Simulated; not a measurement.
# SiN+ (singlet): B97M-V, PBE0 over a scan of the distance Si1–N2, cc-pVDZ, part 2 of 3

Gaussian basis; cc-pVDZ, all electrons in the functionals. The steps go on from the part before.

**14. PBE0, 1.375 Å**

Input file in.yaml:

```yaml
crystal:
  periodic: [false, false, false]
  atoms:
    - {symbol: Si, position_ang: [0.000000, 0.000000, 0.000000]}
    - {symbol: N, position_ang: [0.000000, 0.000000, 1.375000]}
basis:
  gaussian: {orbitals: cc-pVDZ}
total_charge: 1
magnetization: {spin_polarized: true, initial_magnetization: 0}
hamiltonian: {xc: {name: PBE0}}
output: {forces: true, orbitals: {seedname: orbitals}}
```

Command:

```bash
> dft run in.yaml --threads 1 --pin off --events-out ev --progress --plain --max-ram 2393MiB
```

Log, cut to the lines that bear on the results:

```text
Functional definition: PBE0
  name "PBE0"
  cite "Adamo & Barone, J. Chem. Phys. 110, 6158 (1999) doi:10.1063/1.478522"
  cite "Perdew, Burke & Ernzerhof, Phys. Rev. Lett. 77, 3865 (1996) doi:10.1103/PhysRevLett.77.3865"
  parent pbe
[...]
321 factors; integrals over basis functions are off by at most 8.7e-4 eV
[...]
mean field -9345.96233259 eV, -343.4577808020 hartree, gradient 9.4e-6 eV, S^2 0.784425; 8 other end points of the search recorded, 0 dependent functions left out
[...]
reference -9345.96235085 eV, -343.4577814728 hartree; 10, 10 occupied and 22, 22 virtual orbitals, 321 factors
Total energy: -9345.96235085 eV, -343.4577814728 hartree
Atom 0 at     0.000000     0.000000     0.000000 Å, force    -0.000000     0.000000   -19.281912 eV/Å
Atom 1 at     0.000000     0.000000     1.375000 Å, force     0.000000    -0.000000    19.281912 eV/Å
Dipole moment:     0.000001    -0.000000    -0.614765 e Å
```

It took 3.2 s on 1 thread of Arm Neoverse V1, shared host.

From the report: ⟨S²⟩ of the determinant 0.784 (pure singlet: 0.00). The determinant is far from a pure spin state, so its energy mixes those of several spin states (harmless only where they are near-degenerate, as at dissociation).

The fields below are evaluated on a grid from the run's orbitals.

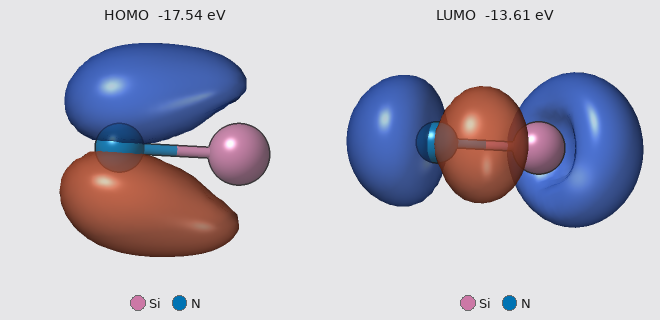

PBE0/cc-pVDZ orbitals (alpha spin) near the gap, drawn at the value that encloses 70 % of each; the two colours are the two signs.

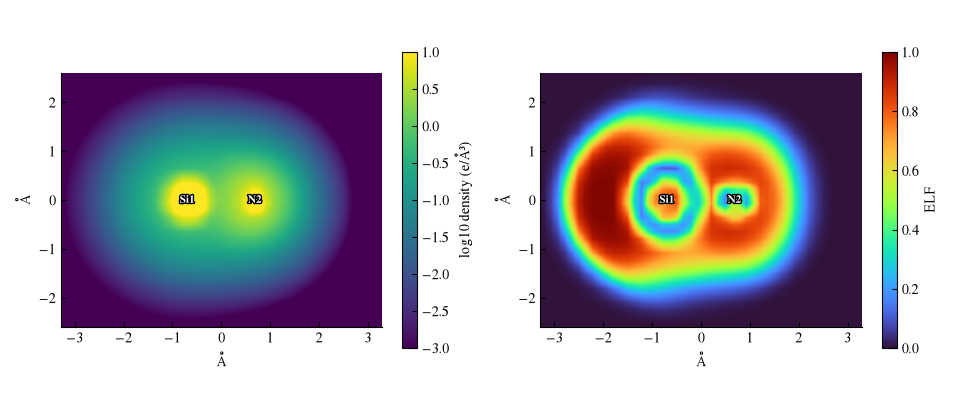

Density (left) and ELF (right) in a plane through or near 2 of the atoms.

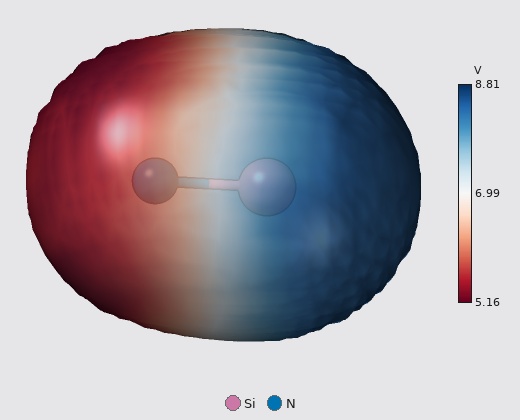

The potential that a unit positive charge feels on the 0.002 e/bohr³ surface, from 5.16 V near N2 to 8.81 V near Si1.

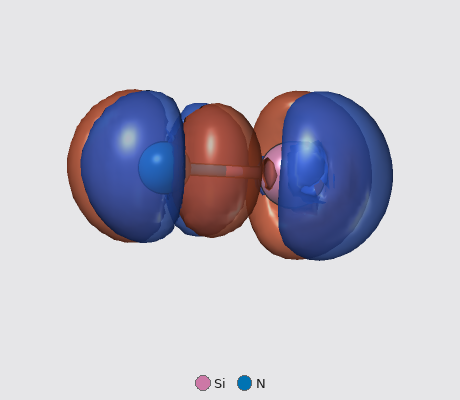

Spin density at ±0.05 e/Å³ (alpha excess blue, beta excess red).

**15. PBE0, 1.558 Å**

Changes to in.yaml since step 14:

```diff
@@ -4,3 +4,3 @@
     - {symbol: Si, position_ang: [0.000000, 0.000000, 0.000000]}
-    - {symbol: N, position_ang: [0.000000, 0.000000, 1.375000]}
+    - {symbol: N, position_ang: [0.000000, 0.000000, 1.557600]}
 basis:
```

The command is unchanged.

Log, cut to the lines that bear on the results:

```text
Functional definition: PBE0
  name "PBE0"
  cite "Adamo & Barone, J. Chem. Phys. 110, 6158 (1999) doi:10.1063/1.478522"
  cite "Perdew, Burke & Ernzerhof, Phys. Rev. Lett. 77, 3865 (1996) doi:10.1103/PhysRevLett.77.3865"
  parent pbe
[...]
321 factors; integrals over basis functions are off by at most 7.5e-4 eV
[...]
mean field -9347.99467357 eV, -343.5324679553 hartree, gradient 6.0e-9 eV, S^2 1.013609; 11 other end points of the search recorded, 0 dependent functions left out
[...]
reference -9347.99469118 eV, -343.5324686024 hartree; 10, 10 occupied and 22, 22 virtual orbitals, 321 factors
Total energy: -9347.99469118 eV, -343.5324686024 hartree
Atom 0 at     0.000000     0.000000     0.000000 Å, force    -0.000000     0.000000    -5.439840 eV/Å
Atom 1 at     0.000000     0.000000     1.557600 Å, force     0.000000    -0.000000     5.439840 eV/Å
Dipole moment:    -0.000000    -0.000000    -0.598394 e Å
```

It took 6 s on 1 thread of Arm Neoverse V1, shared host.

From the report: ⟨S²⟩ of the determinant 1.014 (pure singlet: 0.00). The determinant is far from a pure spin state, so its energy mixes those of several spin states (harmless only where they are near-degenerate, as at dissociation).

The fields below are evaluated on a grid from the run's orbitals.

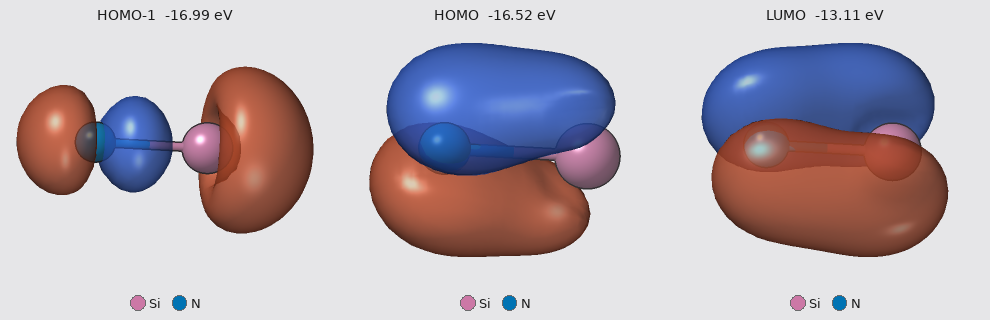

Frontier orbitals at PBE0/cc-pVDZ (alpha spin); each surface holds 70 % of the orbital's density, blue and red mark the sign.

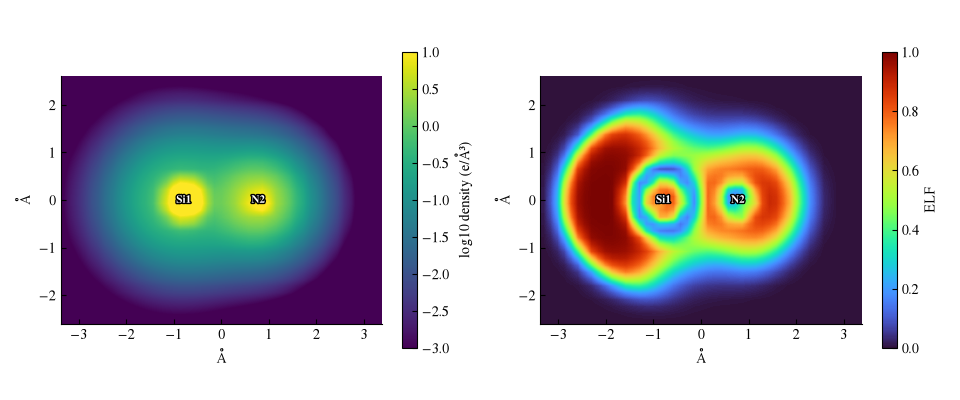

Density (left) and ELF (right) in a plane through or near 2 of the atoms.

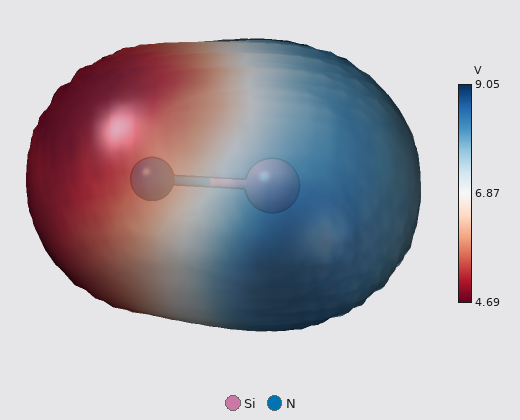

Electrostatic potential on the surface of density 0.002 e/bohr³; red is low, blue high. It runs from 4.69 V near N2 to 9.05 V near Si1.

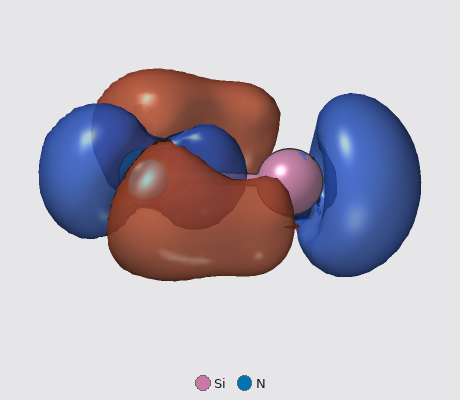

Spin density at ±0.05 e/Å³ (alpha excess blue, beta excess red).

**16. PBE0, 1.689 Å**

Changes to in.yaml since step 15:

```diff
@@ -4,3 +4,3 @@
     - {symbol: Si, position_ang: [0.000000, 0.000000, 0.000000]}
-    - {symbol: N, position_ang: [0.000000, 0.000000, 1.557600]}
+    - {symbol: N, position_ang: [0.000000, 0.000000, 1.689000]}
 basis:
```

The command is unchanged.

Log, cut to the lines that bear on the results:

```text
Functional definition: PBE0
  name "PBE0"
  cite "Adamo & Barone, J. Chem. Phys. 110, 6158 (1999) doi:10.1063/1.478522"
  cite "Perdew, Burke & Ernzerhof, Phys. Rev. Lett. 77, 3865 (1996) doi:10.1103/PhysRevLett.77.3865"
  parent pbe
[...]
321 factors; integrals over basis functions are off by at most 6.3e-4 eV
[...]
mean field -9348.30358144 eV, -343.5438201102 hartree, gradient 2.3e-8 eV, S^2 1.016645; 11 other end points of the search recorded, 0 dependent functions left out
[...]
reference -9348.30359891 eV, -343.5438207521 hartree; 10, 10 occupied and 22, 22 virtual orbitals, 321 factors
Total energy: -9348.30359891 eV, -343.5438207521 hartree
Atom 0 at     0.000000     0.000000     0.000000 Å, force    -0.000000     0.000000    -0.043228 eV/Å
Atom 1 at     0.000000     0.000000     1.689000 Å, force     0.000000    -0.000000     0.043228 eV/Å
Dipole moment:    -0.029802    -0.052039    -0.620733 e Å
```

It took 7 s on 1 thread of Arm Neoverse V1, shared host.

From the report: ⟨S²⟩ of the determinant 1.017 (pure singlet: 0.00). The determinant is far from a pure spin state, so its energy mixes those of several spin states (harmless only where they are near-degenerate, as at dissociation).

From 1.558 Å: -7.1 kcal/mol.

Orbitals, density, ELF and potential are computed afterwards from the orbital file.

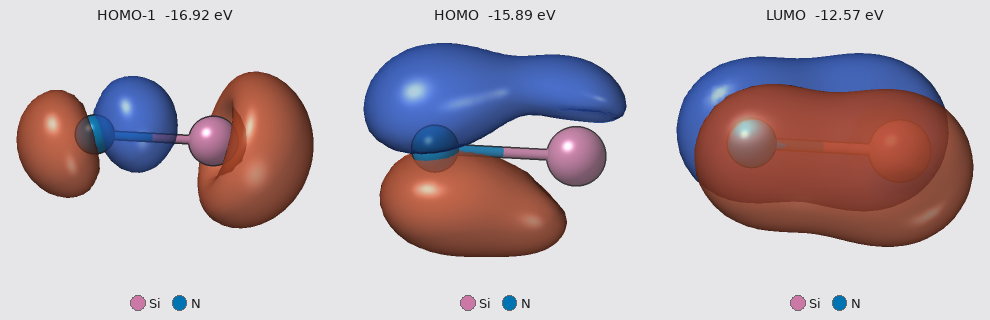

Frontier orbitals at PBE0/cc-pVDZ (alpha spin); each surface holds 70 % of the orbital's density, blue and red mark the sign.

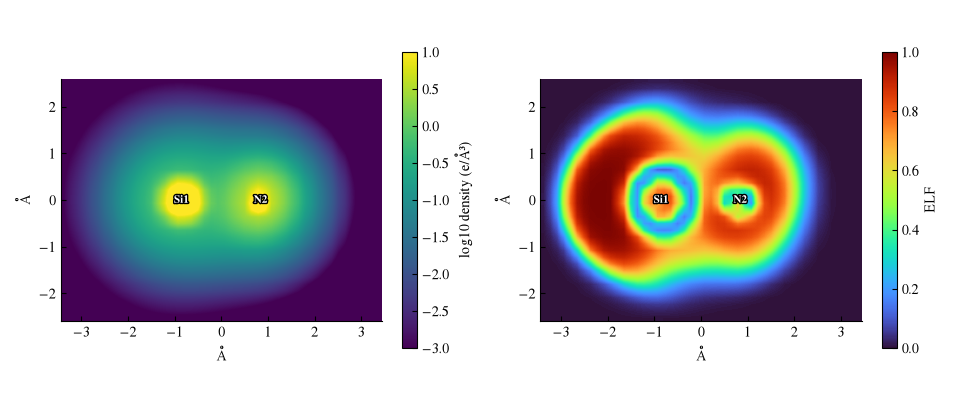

Density (left) and ELF (right) in a plane through or near 2 of the atoms.

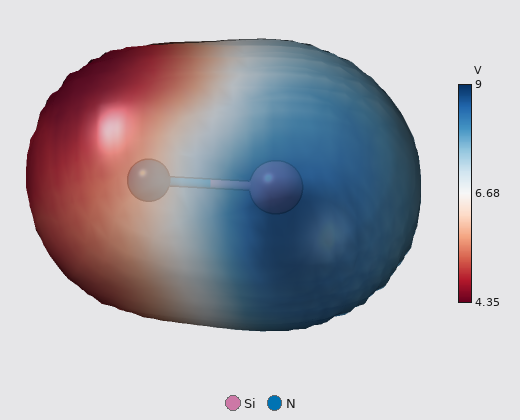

The potential that a unit positive charge feels on the 0.002 e/bohr³ surface, from 4.35 V near N2 to 9.00 V near Si1.

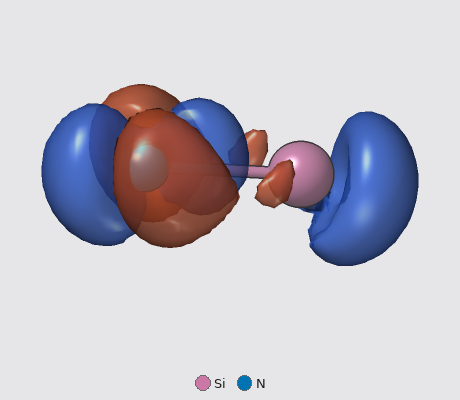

Spin density at ±0.07 e/Å³ (alpha excess blue, beta excess red).

**17. PBE0, 1.926 Å**

Input file in.yaml:

```yaml
crystal:
  periodic: [false, false, false]
  atoms:
    - {symbol: Si, position_ang: [0.000000, 0.000000, 0.000000]}
    - {symbol: N, position_ang: [0.000000, 0.000000, 1.926000]}
basis:
  gaussian: {orbitals: cc-pVDZ}
total_charge: 1
magnetization: {spin_polarized: true, initial_magnetization: 0}
hamiltonian: {xc: {name: PBE0}}
output: {orbitals: {seedname: orbitals}}
```

Same command.

Log, cut to the lines that bear on the results:

```text
Functional definition: PBE0
  name "PBE0"
  cite "Adamo & Barone, J. Chem. Phys. 110, 6158 (1999) doi:10.1063/1.478522"
  cite "Perdew, Burke & Ernzerhof, Phys. Rev. Lett. 77, 3865 (1996) doi:10.1103/PhysRevLett.77.3865"
  parent pbe
[...]
321 factors; integrals over basis functions are off by at most 7.9e-4 eV
[...]
mean field -9348.33483299 eV, -343.5449685835 hartree, gradient 6.2e-6 eV, S^2 1.003072; 12 other end points of the search recorded, 0 dependent functions left out
reference -9348.33484925 eV, -343.5449691811 hartree; 10, 10 occupied and 22, 22 virtual orbitals, 321 factors
Total energy: -9348.33484925 eV, -343.5449691811 hartree
```

Run time: 4.6 s. Hardware: 1 thread of Arm Neoverse V1, shared host.

From the report: ⟨S²⟩ of the determinant 1.003 (pure singlet: 0.00). The determinant is far from a pure spin state, so its energy mixes those of several spin states (harmless only where they are near-degenerate, as at dissociation).

From 1.558 Å: -7.8 kcal/mol.

**18. PBE0, 2.126 Å**

Input file in.yaml:

```yaml
crystal:
  periodic: [false, false, false]
  atoms:
    - {symbol: Si, position_ang: [0.000000, 0.000000, 0.000000]}
    - {symbol: N, position_ang: [0.000000, 0.000000, 2.126000]}
basis:
  gaussian: {orbitals: cc-pVDZ}
total_charge: 1
magnetization: {spin_polarized: true, initial_magnetization: 0}
hamiltonian: {xc: {name: PBE0}}
output: {forces: true, orbitals: {seedname: orbitals}}
```

Same command.

Log, cut to the lines that bear on the results:

```text
Functional definition: PBE0
  name "PBE0"
  cite "Adamo & Barone, J. Chem. Phys. 110, 6158 (1999) doi:10.1063/1.478522"
  cite "Perdew, Burke & Ernzerhof, Phys. Rev. Lett. 77, 3865 (1996) doi:10.1103/PhysRevLett.77.3865"
  parent pbe
[...]
321 factors; integrals over basis functions are off by at most 8.1e-4 eV
[...]
mean field -9347.81892989 eV, -343.5260094944 hartree, gradient 1.4e-5 eV, S^2 1.003090; 10 other end points of the search recorded, 0 dependent functions left out
[...]
reference -9347.81894626 eV, -343.5260100958 hartree; 10, 10 occupied and 22, 22 virtual orbitals, 321 factors
Total energy: -9347.81894626 eV, -343.5260100958 hartree
Atom 0 at     0.000000     0.000000     0.000000 Å, force     0.000000     0.000000     3.169817 eV/Å
Atom 1 at     0.000000     0.000000     2.126000 Å, force    -0.000000    -0.000000    -3.169817 eV/Å
Dipole moment:    -0.000000    -0.000000    -0.703224 e Å
```

It took 4.4 s on 1 thread of Arm Neoverse V1, shared host.

From the report: ⟨S²⟩ of the determinant 1.003 (pure singlet: 0.00). The determinant is far from a pure spin state, so its energy mixes those of several spin states (harmless only where they are near-degenerate, as at dissociation).

From 1.558 Å: +4.1 kcal/mol.

**19. PBE0, 2.508 Å**

Changes to in.yaml since step 18:

```diff
@@ -4,3 +4,3 @@
     - {symbol: Si, position_ang: [0.000000, 0.000000, 0.000000]}
-    - {symbol: N, position_ang: [0.000000, 0.000000, 2.126000]}
+    - {symbol: N, position_ang: [0.000000, 0.000000, 2.508000]}
 basis:
```

Same command.

Log, cut to the lines that bear on the results:

```text
Functional definition: PBE0
  name "PBE0"
  cite "Adamo & Barone, J. Chem. Phys. 110, 6158 (1999) doi:10.1063/1.478522"
  cite "Perdew, Burke & Ernzerhof, Phys. Rev. Lett. 77, 3865 (1996) doi:10.1103/PhysRevLett.77.3865"
  parent pbe
[...]
321 factors; integrals over basis functions are off by at most 6.3e-4 eV
[...]
mean field -9346.52852385 eV, -343.4785879469 hartree, gradient 6.9e-6 eV, S^2 1.003271; 9 other end points of the search recorded, 0 dependent functions left out
[...]
reference -9346.52854076 eV, -343.4785885685 hartree; 10, 10 occupied and 22, 22 virtual orbitals, 321 factors
Total energy: -9346.52854076 eV, -343.4785885685 hartree
Atom 0 at     0.000000     0.000000     0.000000 Å, force     0.000000     0.000000     3.252180 eV/Å
Atom 1 at     0.000000     0.000000     2.508000 Å, force    -0.000000    -0.000000    -3.252180 eV/Å
Dipole moment:    -0.000000    -0.000000    -0.847724 e Å
```

Run time: 5.5 s. Hardware: 1 thread of Arm Neoverse V1, shared host.

From the report: ⟨S²⟩ of the determinant 1.003 (pure singlet: 0.00). The determinant is far from a pure spin state, so its energy mixes those of several spin states (harmless only where they are near-degenerate, as at dissociation).

From 1.558 Å: +33.8 kcal/mol.

**20. PBE0, 2.853 Å**

Changes to in.yaml since step 19:

```diff
@@ -4,3 +4,3 @@
     - {symbol: Si, position_ang: [0.000000, 0.000000, 0.000000]}
-    - {symbol: N, position_ang: [0.000000, 0.000000, 2.508000]}
+    - {symbol: N, position_ang: [0.000000, 0.000000, 2.853000]}
 basis:
```

Same command.

Log, cut to the lines that bear on the results:

```text
Functional definition: PBE0
  name "PBE0"
  cite "Adamo & Barone, J. Chem. Phys. 110, 6158 (1999) doi:10.1063/1.478522"
  cite "Perdew, Burke & Ernzerhof, Phys. Rev. Lett. 77, 3865 (1996) doi:10.1103/PhysRevLett.77.3865"
  parent pbe
[...]
321 factors; integrals over basis functions are off by at most 7.1e-4 eV
[...]
mean field -9345.80715934 eV, -343.4520782900 hartree, gradient 4.5e-9 eV, S^2 1.613688; 18 other end points of the search recorded, 0 dependent functions left out
[...]
reference -9345.80717740 eV, -343.4520789536 hartree; 10, 10 occupied and 22, 22 virtual orbitals, 321 factors
Total energy: -9345.80717740 eV, -343.4520789536 hartree
Atom 0 at     0.000000     0.000000     0.000000 Å, force    -0.000000    -0.000000     1.213780 eV/Å
Atom 1 at     0.000000     0.000000     2.853000 Å, force     0.000000     0.000000    -1.213780 eV/Å
Dipole moment:     0.000000     0.000000    -0.824488 e Å
```

Wall time 8.5 s (1 thread of Arm Neoverse V1, shared host).

From the report: ⟨S²⟩ of the determinant 1.614 (pure singlet: 0.00). The determinant is far from a pure spin state, so its energy mixes those of several spin states (harmless only where they are near-degenerate, as at dissociation).

From 1.558 Å: +50.4 kcal/mol.

Orbitals, density, ELF and potential are computed afterwards from the orbital file.

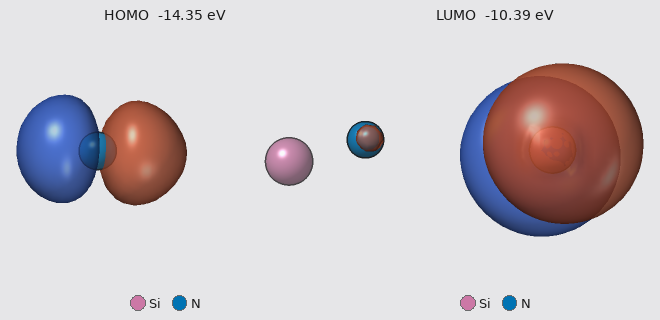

Frontier orbitals at PBE0/cc-pVDZ (alpha spin); each surface holds 70 % of the orbital's density, blue and red mark the sign.

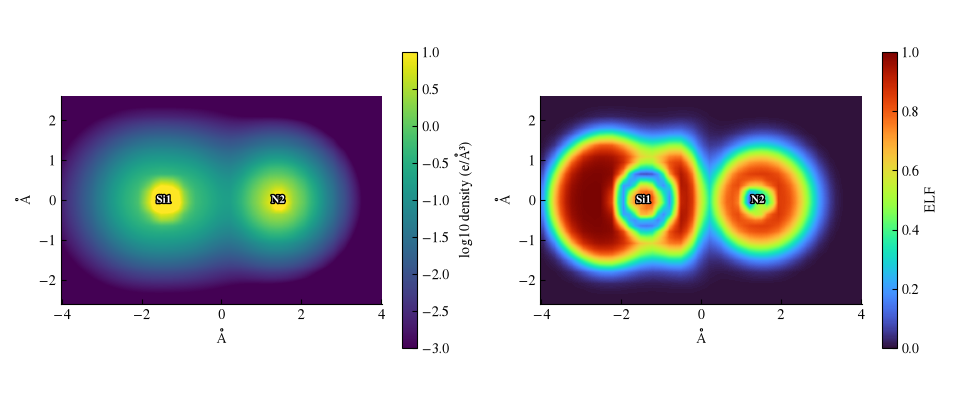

Density (left) and ELF (right) in a plane through or near 2 of the atoms.

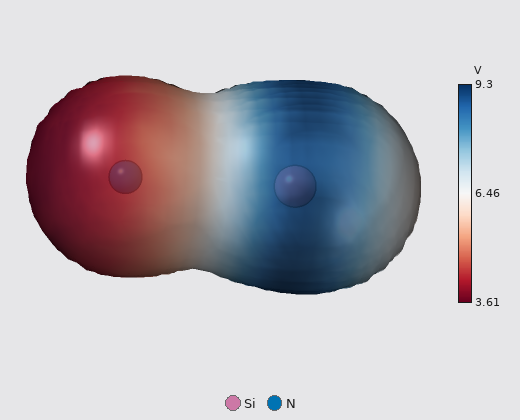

Electrostatic potential on the surface of density 0.002 e/bohr³; red is low, blue high. It runs from 3.61 V near N2 to 9.30 V near Si1.

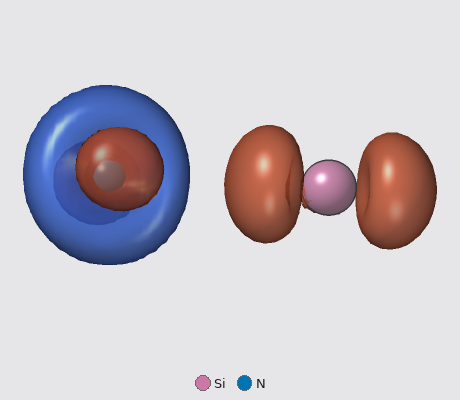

Spin density at ±0.08 e/Å³ (alpha excess blue, beta excess red).

(Part 2 of 3 ends here.)
